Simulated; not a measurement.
# The refractive index n and extinction coefficient k of ReS₂

ReS₂ (space group P1̄, No. 2); a = 6.400 Å, b = 6.503 Å, c = 13.267 Å, α = 76.9°, β = 89.4° and γ = 61.1°. The program computed the response with r²SCAN, from independent transitions between the bands, on a mesh of 4 × 4 × 2 k-points, with Gaussian lines of 0.17 eV full width. The curves follow from the dielectric function for the field along z.

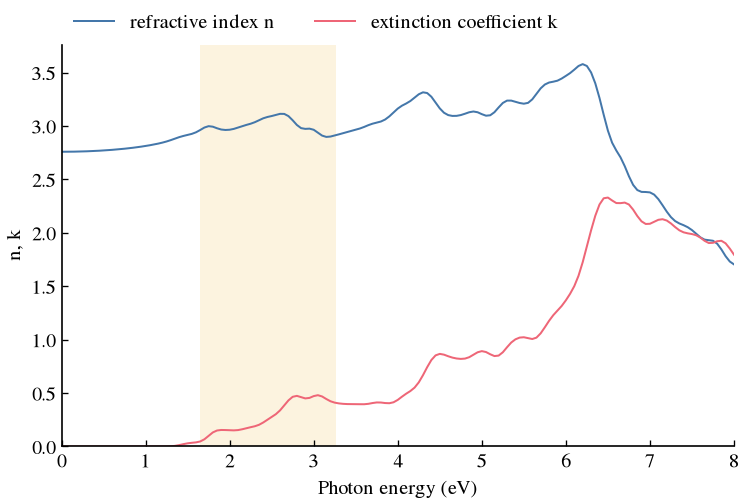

Far below the gap n is 2.76, and at 1.0 eV it has grown to 2.81. The smallest vertical gap on the mesh is 1.38 eV. n is largest at 6.2 eV, with 3.58. k, which sets how fast the wave dies away, is largest at 6.5 eV (2.33). Visible light is shaded.

Weak waves in the curves can still stem from the k-mesh. Local fields are left out. Two errors of the gap work against each other: r²SCAN as a rule makes it too small, and leaving out spin–orbit coupling, which is sizeable for Re, as a rule makes it too large.

Cost of the run (SCF and optical response, r2SCAN, ReS2, 24 atoms, k-mesh 4×4×2, cutoff 500 eV, dense mesh 4×4×2): 14 min of wall time on 8 threads of Arm Neoverse V1, shared host.
